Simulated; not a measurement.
# BGePH (sextet): one geometry, many settings

What do other methods and options give for BGePH (sextet) at this geometry, and how long do they take?

Program: an electronic-structure code, Gaussian basis. Level of theory: the settings change from run to run. These are calculated values, not measurements.

25 further runs of the same task are left out: 16 that didn't finish, 9 set aside as unsound or not needed.

**1. What is computed**

The geometry is a PBE0/def2-TZVP stationary point (not a proven minimum) of the parent state, kept for this charge and spin. No spin-orbit coupling is included. The filled d shell of Ge may be among the frozen orbitals whatever the setting's name suggests; the logs give the count.

4 atoms, charge 0, spin multiplicity 6.

Atoms are counted from 1 here; the program's logs count them from 0.

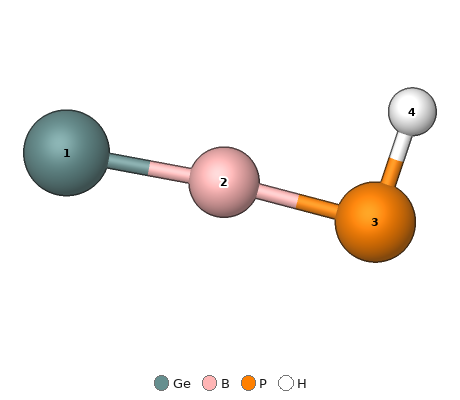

The structure; germanium teal, boron pink, phosphorus orange, hydrogen white; atoms are numbered from 1 in the order of the file.

**2. NEVPT2(7,7)/6-31G**

Contents of in.yaml:

```yaml
crystal:
  periodic: [false, false, false]
  atoms:
    - {symbol: Ge, position_ang: [0.000003, -0.311368, 2.468469]}
    - {symbol: B, position_ang: [-0.000013, -0.288606, 0.510326]}
    - {symbol: P, position_ang: [0.000004, -0.407523, -1.397882]}
    - {symbol: H, position_ang: [0.000006, 1.007498, -1.580913]}
basis:
  gaussian: {orbitals: 6-31G}
magnetization: {spin_polarized: false, initial_magnetization: 5}
correlation: {method: sc_nevpt2, electrons: outside_noble_gas, active_space: {window: {electrons: 7, orbitals: 7}}}
scf: {lower_state_search: off}
output: {forces: true}
```

On the command line:

```bash
> dft run in.yaml --threads 1 --pin off --events-out ev --progress --plain --max-ram 2393MiB
```

Output:

```text
Functional definition: HF
  name "HF"
  cite "Fock, Z. Phys. 61, 126 (1930) doi:10.1007/BF01340294"
  parent pbe
  exchange = exact_x
  correlation = 0
these checks for a lower state are left out or cut short: stability, starts, cluster_reference, orbital_swaps, neighbouring_geometries, increment
548 factors; integrals over basis functions are off by at most 3.3e-4 eV
mean field evaluation 1: about -66415.2354 eV, gradient 9.6e0 eV
mean field evaluation 2: about -66415.2398 eV, gradient 9.6e0 eV
mean field evaluation 4: about -66416.9337 eV, gradient 2.2e0 eV
mean field evaluation 8: about -66417.1559 eV, gradient 1.8e-1 eV
mean field -66417.15765784 eV, -2440.7855247591 hartree, gradient 9.6e-6 eV, S^2 8.750000; 0 other end points of the search recorded, 0 dependent functions left out
reference -66417.15765784 eV, -2440.7855247591 hartree; 29, 24 occupied and 24, 29 virtual orbitals, 548 factors
state -66417.54441822 eV, -2440.7997379412 hartree
state -66417.54441822 eV, -2440.7997379412 hartree; corrected -66419.90197796 eV, -2440.8863766634 hartree
the calculation of the forces begins
WARN: the results are in doubt because close orbitals or states may skew the forces
Total energy: -66419.90197796 eV, -2440.8863766634 hartree
Atom 0 at     0.000003    -0.311368     2.468469 Å, force    -0.001355    -0.141866     2.035327 eV/Å
Atom 1 at    -0.000013    -0.288606     0.510326 Å, force     0.002743    -0.017543    -1.500590 eV/Å
Atom 2 at     0.000004    -0.407523    -1.397882 Å, force    -0.001251    -0.549993    -0.019492 eV/Å
Atom 3 at     0.000006     1.007498    -1.580913 Å, force    -0.000137     0.709402    -0.515245 eV/Å
Dipole moment:    -0.000305     0.134801     0.186858 e Å
In doubt: close orbitals or states may skew the forces
Checks for a lower state left out: stability, starts, cluster_reference, orbital_swaps, neighbouring_geometries, increment
```

Run time: 2.7 s. Hardware: 1 thread of Arm Neoverse V2, shared host.

From the report: 49 determinants; active occupations 1.98, 1.00, 1.00, 1.00, 1.00, 1.00, 0.02. The program marks this result as in doubt; its last lines say why.

**3. BCCD(T) on UHF/6-31G**

Contents of in.yaml:

```yaml
crystal:
  periodic: [false, false, false]
  atoms:
    - {symbol: Ge, position_ang: [0.000003, -0.311368, 2.468469]}
    - {symbol: B, position_ang: [-0.000013, -0.288606, 0.510326]}
    - {symbol: P, position_ang: [0.000004, -0.407523, -1.397882]}
    - {symbol: H, position_ang: [0.000006, 1.007498, -1.580913]}
basis:
  gaussian: {orbitals: 6-31G}
magnetization: {spin_polarized: true, initial_magnetization: 5}
correlation: {method: bccd_t, electrons: outside_noble_gas}
scf: {lower_state_search: off}
```

Launched as before.

Output:

```text
Functional definition: HF
  name "HF"
  cite "Fock, Z. Phys. 61, 126 (1930) doi:10.1007/BF01340294"
  parent pbe
  exchange = exact_x
  correlation = 0
these checks for a lower state are left out or cut short: stability, starts, cluster_reference, orbital_swaps, neighbouring_geometries, increment
548 factors; integrals over basis functions are off by at most 3.3e-4 eV
mean field evaluation 1: about -66415.2256 eV, gradient 8.1e0 eV
mean field evaluation 2: about -66415.2321 eV, gradient 8.1e0 eV
mean field evaluation 4: about -66416.8881 eV, gradient 2.5e0 eV
mean field evaluation 8: about -66417.2908 eV, gradient 2.1e-1 eV
mean field -66417.29302021 eV, -2440.7904992347 hartree, gradient 1.8e-6 eV, S^2 8.768310; 0 other end points of the search recorded, 0 dependent functions left out
20 core orbitals not correlated: weight in the atoms' cores, before any rotation towards them, 0.998 or more for the frozen orbitals, at most 0.000 for the correlated occupied ones
reference -66417.29302021 eV, -2440.7904992347 hartree; 9, 4 occupied and 24, 29 virtual orbitals, 548 factors
second order -2.55164084 eV of doubles, -0.00000000 eV of singles
cycle   1  -3.07328922 eV  change   -5.2e-1 eV  update   7.7e-2
cycle   2  -3.33531862 eV  change   -2.6e-1 eV  update   3.7e-2
cycle   3  -3.37775550 eV  change   -4.2e-2 eV  update   1.8e-2
cycle   4  -3.37600618 eV  change    1.7e-3 eV  update   1.0e-2
cycle   5  -3.37729439 eV  change   -1.3e-3 eV  update   4.8e-3
cycle   6  -3.37570309 eV  change    1.6e-3 eV  update   1.8e-3
cycle   7  -3.37579376 eV  change   -9.1e-5 eV  update   8.4e-4
cycle   8  -3.37625566 eV  change   -4.6e-4 eV  update   3.3e-4
cycle   9  -3.37610747 eV  change    1.5e-4 eV  update   1.4e-4
cycle  10  -3.37612305 eV  change   -1.6e-5 eV  update   6.7e-5
cycle  11  -3.37611964 eV  change    3.4e-6 eV  update   3.1e-5
cycle  12  -3.37612238 eV  change   -2.7e-6 eV  update   1.3e-5
perturbative correction -0.10478902 eV, -0.0038509256 hartree
Total energy: -66420.77393162 eV, -2440.9184203693 hartree
Checks for a lower state left out: stability, starts, cluster_reference, orbital_swaps, neighbouring_geometries, increment
```

It took 1.2 s on 1 thread of Arm Neoverse V2, shared host.

From the report: ⟨S²⟩ of the determinant 8.768 (pure sextet: 8.75); correlation -3.4809 eV; largest double amplitude 0.05.

**4. MP2 on ROHF/6-31G**

Edit in.yaml of step 3 so:

```diff
@@ -9,4 +9,3 @@
   gaussian: {orbitals: 6-31G}
-magnetization: {spin_polarized: true, initial_magnetization: 5}
-correlation: {method: bccd_t, electrons: outside_noble_gas}
-scf: {lower_state_search: off}
+magnetization: {spin_polarized: false, initial_magnetization: 5}
+correlation: {method: mp2, electrons: all}
```

Same command.

Output:

```text
Functional definition: HF
  name "HF"
  cite "Fock, Z. Phys. 61, 126 (1930) doi:10.1007/BF01340294"
  parent pbe
  exchange = exact_x
  correlation = 0
548 factors; integrals over basis functions are off by at most 3.3e-4 eV
mean field evaluation 1: about -66415.2354 eV, gradient 9.6e0 eV
mean field evaluation 2: about -66415.2398 eV, gradient 9.6e0 eV
mean field evaluation 4: about -66416.9337 eV, gradient 2.2e0 eV
mean field evaluation 8: about -66417.1559 eV, gradient 1.8e-1 eV
mean field evaluation 16: about -66417.1540 eV, gradient 3.2e-1 eV
mean field evaluation 32: about -66416.7482 eV, gradient 2.7e-1 eV
mean field -66417.15765784 eV, -2440.7855247591 hartree, gradient 9.6e-6 eV, S^2 8.750000; 5 other end points of the search recorded, 0 dependent functions left out
mean field evaluation 64: about -66416.9307 eV, gradient 3.6e-1 eV
reference -66417.15765784 eV, -2440.7855247591 hartree; 29, 24 occupied and 24, 29 virtual orbitals, 548 factors
second order -8.43651013 eV of doubles, -0.07931938 eV of singles
Total energy: -66425.67348735 eV, -2441.0984757213 hartree
```

Run time: 2.8 s. Hardware: 1 thread of Arm Neoverse V2, shared host.

**5. BCCD(T) on ROHF/cc-pVDZ**

Edit in.yaml of step 4 so:

```diff
@@ -8,4 +8,6 @@
 basis:
-  gaussian: {orbitals: 6-31G}
+  gaussian: {orbitals: cc-pVDZ}
 magnetization: {spin_polarized: false, initial_magnetization: 5}
-correlation: {method: mp2, electrons: all}
+correlation: {method: bccd_t, electrons: outside_noble_gas}
+accuracy: high
+scf: {omitted_lower_state_checks: [cluster_reference]}
```

Launched as before.

Output:

```text
Functional definition: HF
  name "HF"
  cite "Fock, Z. Phys. 61, 126 (1930) doi:10.1007/BF01340294"
  parent pbe
  exchange = exact_x
  correlation = 0
these checks for a lower state are left out or cut short: cluster_reference
1294 factors; integrals over basis functions are off by at most 4.4e-9 eV
mean field evaluation 1: about -66425.2265 eV, gradient 9.9e0 eV
mean field evaluation 2: about -66425.2705 eV, gradient 1.0e1 eV
mean field evaluation 4: about -66426.9189 eV, gradient 2.2e0 eV
mean field evaluation 8: about -66427.1077 eV, gradient 6.6e-1 eV
mean field evaluation 16: about -66427.1397 eV, gradient 3.5e-5 eV
mean field evaluation 32: about -66426.6824 eV, gradient 9.9e-1 eV
mean field -66427.13965323 eV, -2441.1523563238 hartree, gradient 1.3e-8 eV, S^2 8.750000; 5 other end points of the search recorded, 0 dependent functions left out
20 core orbitals not correlated: weight in the atoms' cores, before any rotation towards them, 1.000 or more for the frozen orbitals, at most 0.000 for the correlated occupied ones
reference -66427.13965323 eV, -2441.1523563238 hartree; 9, 4 occupied and 35, 40 virtual orbitals, 1294 factors
second order -5.37960087 eV of doubles, -0.11839225 eV of singles
cycle   1  -6.29573786 eV  change   -8.0e-1 eV  update   8.3e-2
cycle   2  -6.58533819 eV  change   -2.9e-1 eV  update   3.8e-2
cycle   3  -6.62952369 eV  change   -4.4e-2 eV  update   2.3e-2
cycle   4  -6.63149596 eV  change   -2.0e-3 eV  update   1.4e-2
cycle   5  -6.62551873 eV  change    6.0e-3 eV  update   6.7e-3
cycle   6  -6.62432424 eV  change    1.2e-3 eV  update   2.8e-3
cycle   7  -6.62524559 eV  change   -9.2e-4 eV  update   1.4e-3
cycle   8  -6.62540502 eV  change   -1.6e-4 eV  update   5.6e-4
cycle   9  -6.62547544 eV  change   -7.0e-5 eV  update   2.8e-4
cycle  10  -6.62547911 eV  change   -3.7e-6 eV  update   1.1e-4
cycle  11  -6.62551423 eV  change   -3.5e-5 eV  update   4.8e-5
cycle  12  -6.62550380 eV  change    1.0e-5 eV  update   2.1e-5
cycle  13  -6.62549791 eV  change    5.9e-6 eV  update   9.1e-6
cycle  14  -6.62549350 eV  change    4.4e-6 eV  update   4.0e-6
cycle  15  -6.62549295 eV  change    5.5e-7 eV  update   1.9e-6
cycle  16  -6.62549280 eV  change    1.4e-7 eV  update   8.5e-7
cycle  17  -6.62549288 eV  change   -7.6e-8 eV  update   4.5e-7
cycle  18  -6.62549282 eV  change    6.3e-8 eV  update   2.6e-7
cycle  19  -6.62549287 eV  change   -5.7e-8 eV  update   1.3e-7
cycle  20  -6.62549294 eV  change   -7.0e-8 eV  update   7.5e-8
cycle  21  -6.62549293 eV  change    1.4e-8 eV  update   4.2e-8
cycle  22  -6.62549293 eV  change   2.4e-10 eV  update   3.3e-8
cycle  23  -6.62549283 eV  change    1.0e-7 eV  update   9.1e-8
cycle  24  -6.62549281 eV  change    1.4e-8 eV  update   3.6e-8
cycle  25  -6.62549280 eV  change    8.9e-9 eV  update   2.1e-8
cycle  26  -6.62549280 eV  change    2.5e-9 eV  update   1.4e-8
cycle  27  -6.62549280 eV  change    1.0e-9 eV  update   1.2e-8
cycle  28  -6.62549280 eV  change   2.6e-10 eV  update   1.0e-8
cycle  29  -6.62549280 eV  change   -1.2e-9 eV  update   8.6e-9
cycle  30  -6.62549280 eV  change   4.5e-10 eV  update   5.6e-9
cycle  31  -6.62549280 eV  change  -2.4e-10 eV  update   2.7e-9
cycle  32  -6.62549280 eV  change  -1.3e-11 eV  update   1.2e-9
perturbative correction -0.25886947 eV, -0.0095132774 hartree
Total energy: -66434.02401550 eV, -2441.4053519707 hartree
Checks for a lower state left out: cluster_reference
```

It took 10 s on 1 thread of Arm Neoverse V2, shared host; peak memory 0.31 GiB.

From the report: correlation -6.8844 eV; largest double amplitude 0.05.

**6. CCSD(T) on ROHF/cc-pVDZ**

Edit in.yaml of step 5 so:

```diff
@@ -8,6 +8,6 @@
 basis:
-  gaussian: {orbitals: cc-pVDZ}
+  gaussian: {orbitals: cc-pVDZ, point_charges: [{charge: -1.00, position_ang: [2.944, 0.724, 0.981]}]}
 magnetization: {spin_polarized: false, initial_magnetization: 5}
-correlation: {method: bccd_t, electrons: outside_noble_gas}
-accuracy: high
-scf: {omitted_lower_state_checks: [cluster_reference]}
+hamiltonian: {pseudopotentials: {relativity: none}}
+correlation: {method: ccsd_t, electrons: valence, diis_vectors: 1}
+output: {forces: true}
```

Same command.

Output:

```text
Functional definition: HF
  name "HF"
  cite "Fock, Z. Phys. 61, 126 (1930) doi:10.1007/BF01340294"
  parent pbe
  exchange = exact_x
  correlation = 0
699 factors; integrals over basis functions are off by at most 1.3e-3 eV
mean field evaluation 1: about -66425.4656 eV, gradient 1.0e1 eV
mean field evaluation 2: about -66425.5008 eV, gradient 1.0e1 eV
mean field evaluation 4: about -66427.3310 eV, gradient 2.6e0 eV
mean field evaluation 8: about -66427.5409 eV, gradient 7.1e-1 eV
mean field evaluation 16: about -66427.5781 eV, gradient 1.0e-4 eV
mean field evaluation 32: about -66427.5006 eV, gradient 1.0e0 eV
mean field evaluation 64: about -66421.8209 eV, gradient 1.2e1 eV
mean field evaluation 96: about -66424.0508 eV, gradient 5.4e-1 eV
mean field evaluation 128: about -66425.3653 eV, gradient 8.2e-1 eV
mean field evaluation 160: about -66420.5252 eV, gradient 3.8e-1 eV
mean field evaluation 192: about -66423.0383 eV, gradient 3.6e0 eV
mean field evaluation 224: about -66423.4008 eV, gradient 9.6e-4 eV
mean field evaluation 256: about -66426.9776 eV, gradient 6.5e-1 eV
mean field evaluation 288: about -66424.0564 eV, gradient 3.3e-2 eV
mean field evaluation 320: about -66423.5681 eV, gradient 1.5e0 eV
mean field -66427.57807030 eV, -2441.1684678540 hartree, gradient 1.3e-6 eV, S^2 8.750000; 6 other end points of the search recorded, 0 dependent functions left out
mean field evaluation 352: about -66427.8091 eV, gradient 2.7e-1 eV
determinant -66427.57807030 eV, -2441.1684678540 hartree, with singles and doubles -66434.64158106 eV, -2441.4280470865 hartree
determinant -66426.91283096 eV, -2441.1440207592 hartree, with singles and doubles -66433.99061058 eV, -2441.4041243627 hartree
determinant -66425.34161181 eV, -2441.0862795203 hartree, with singles and doubles -66432.50974144 eV, -2441.3497034254 hartree
15 core orbitals not correlated: weight in the atoms' cores, before any rotation towards them, 1.000 or more for the frozen orbitals, at most 0.000 for the correlated occupied ones
reference -66427.57807030 eV, -2441.1684678540 hartree; 14, 9 occupied and 35, 40 virtual orbitals, 699 factors
second order -5.79772157 eV of doubles, -0.13900958 eV of singles
cycle   1  -7.06361685 eV  change   -1.1e-4 eV  update   1.9e-3
cycle   2  -7.06402001 eV  change   -4.0e-4 eV  update   1.5e-3
cycle   3  -7.06381832 eV  change    2.0e-4 eV  update   8.3e-4
cycle   4  -7.06405487 eV  change   -2.4e-4 eV  update   5.5e-4
cycle   5  -7.06427628 eV  change   -2.2e-4 eV  update   3.5e-4
cycle   6  -7.06440552 eV  change   -1.3e-4 eV  update   3.1e-4
cycle   7  -7.06457341 eV  change   -1.7e-4 eV  update   2.4e-4
cycle   8  -7.06470536 eV  change   -1.3e-4 eV  update   2.1e-4
cycle   9  -7.06475803 eV  change   -5.3e-5 eV  update   1.6e-4
cycle  10  -7.06476368 eV  change   -5.6e-6 eV  update   1.4e-4
cycle  11  -7.06477737 eV  change   -1.4e-5 eV  update   1.2e-4
cycle  12  -7.06478171 eV  change   -4.3e-6 eV  update   1.1e-4
cycle  13  -7.06479478 eV  change   -1.3e-5 eV  update   9.0e-5
cycle  14  -7.06479243 eV  change    2.3e-6 eV  update   7.2e-5
cycle  15  -7.06479612 eV  change   -3.7e-6 eV  update   6.0e-5
cycle  16  -7.06479305 eV  change    3.1e-6 eV  update   5.2e-5
cycle  17  -7.06479428 eV  change   -1.2e-6 eV  update   4.7e-5
cycle  18  -7.06479176 eV  change    2.5e-6 eV  update   4.1e-5
cycle  19  -7.06479369 eV  change   -1.9e-6 eV  update   3.5e-5
cycle  20  -7.06479188 eV  change    1.8e-6 eV  update   2.8e-5
cycle  21  -7.06479346 eV  change   -1.6e-6 eV  update   2.3e-5
cycle  22  -7.06479289 eV  change    5.7e-7 eV  update   2.0e-5
cycle  23  -7.06479390 eV  change   -1.0e-6 eV  update   1.8e-5
cycle  24  -7.06479347 eV  change    4.4e-7 eV  update   1.6e-5
cycle  25  -7.06479464 eV  change   -1.2e-6 eV  update   1.3e-5
cycle  26  -7.06479411 eV  change    5.4e-7 eV  update   1.1e-5
cycle  27  -7.06479470 eV  change   -6.0e-7 eV  update   9.0e-6
cycle  28  -7.06479444 eV  change    2.6e-7 eV  update   7.9e-6
cycle  29  -7.06479485 eV  change   -4.1e-7 eV  update   7.1e-6
cycle  30  -7.06479459 eV  change    2.6e-7 eV  update   6.3e-6
cycle  31  -7.06479502 eV  change   -4.3e-7 eV  update   5.3e-6
cycle  32  -7.06479484 eV  change    1.8e-7 eV  update   4.3e-6
cycle  33  -7.06479506 eV  change   -2.2e-7 eV  update   3.6e-6
cycle  34  -7.06479495 eV  change    1.1e-7 eV  update   3.1e-6
cycle  35  -7.06479510 eV  change   -1.5e-7 eV  update   2.8e-6
cycle  36  -7.06479497 eV  change    1.3e-7 eV  update   2.5e-6
cycle  37  -7.06479515 eV  change   -1.8e-7 eV  update   2.1e-6
cycle  38  -7.06479510 eV  change    4.9e-8 eV  update   1.7e-6
cycle  39  -7.06479516 eV  change   -6.2e-8 eV  update   1.4e-6
cycle  40  -7.06479513 eV  change    2.6e-8 eV  update   1.2e-6
cycle  41  -7.06479514 eV  change   -3.1e-9 eV  update   1.1e-6
cycle  42  -7.06479514 eV  change   -3.1e-9 eV  update   9.8e-7
cycle  43  -7.06479521 eV  change   -6.9e-8 eV  update   8.1e-7
cycle  44  -7.06479522 eV  change   -1.4e-8 eV  update   6.6e-7
cycle  45  -7.06479527 eV  change   -4.5e-8 eV  update   5.5e-7
cycle  46  -7.06479528 eV  change   -6.5e-9 eV  update   4.8e-7
cycle  47  -7.06479528 eV  change   -8.3e-9 eV  update   4.3e-7
cycle  48  -7.06479527 eV  change    1.2e-8 eV  update   3.8e-7
cycle  49  -7.06479528 eV  change   -1.0e-8 eV  update   3.2e-7
cycle  50  -7.06479527 eV  change    1.3e-8 eV  update   2.6e-7
perturbative correction -0.26888521 eV, -0.0098813491 hartree
the calculation of the forces begins
Total energy: -66434.91175078 eV, -2441.4379756405 hartree
Atom 0 at     0.000003    -0.311368     2.468469 Å, force     0.104375    -0.002015     1.666832 eV/Å
Atom 1 at    -0.000013    -0.288606     0.510326 Å, force     0.218150    -0.087570    -1.666498 eV/Å
Atom 2 at     0.000004    -0.407523    -1.397882 Å, force     0.120637    -0.171516     0.432464 eV/Å
Atom 3 at     0.000006     1.007498    -1.580913 Å, force    -0.063366     0.425312    -0.408311 eV/Å
Dipole moment:     0.344899     0.203586     0.083270 e Å
```

Run time: 35 s. Hardware: 1 thread of Arm Neoverse V2, shared host; peak memory 0.29 GiB.

From the report: correlation -7.3337 eV; T1 0.026; largest double amplitude 0.05.

**7. All runs side by side**

Where basis and cores are those of an earlier UCCSDT(Q)/cc-pVDZ run (-66434.1091 eV), and the state is the same kind, the miss against it is given. † marks a result that the program doubts.

```tsv
level	correlated	functions	energy (eV)	from UCCSDT(Q) (meV)	time
NEVPT2(7,7)/6-31G †	outside noble gas	53	-66419.9020		2.7 s
BCCD(T) on UHF/6-31G	outside noble gas	53	-66420.7739		1.2 s
MP2 on ROHF/6-31G	all	53	-66425.6735		2.8 s
BCCD(T) on ROHF/cc-pVDZ	outside noble gas	64	-66434.0240	85.1	10 s
CCSD(T) on ROHF/cc-pVDZ (beside a point charge)	valence	64	-66434.9118		35 s
```

**8. What came out**

| quantity | value |
| --- | --- |
| runs | 5 |
| quickest | BCCD(T) on UHF/6-31G, 1.2 s |
| slowest | CCSD(T) on ROHF/cc-pVDZ (beside a point charge), 35 s |

In words: Total energies in different bases, with other cores or another treatment of relativity can't be set against each other. CCSD(T) on ROHF/cc-pVDZ (beside a point charge) took 28 times as long as BCCD(T) on UHF/6-31G; the jobs differ in more than the method.
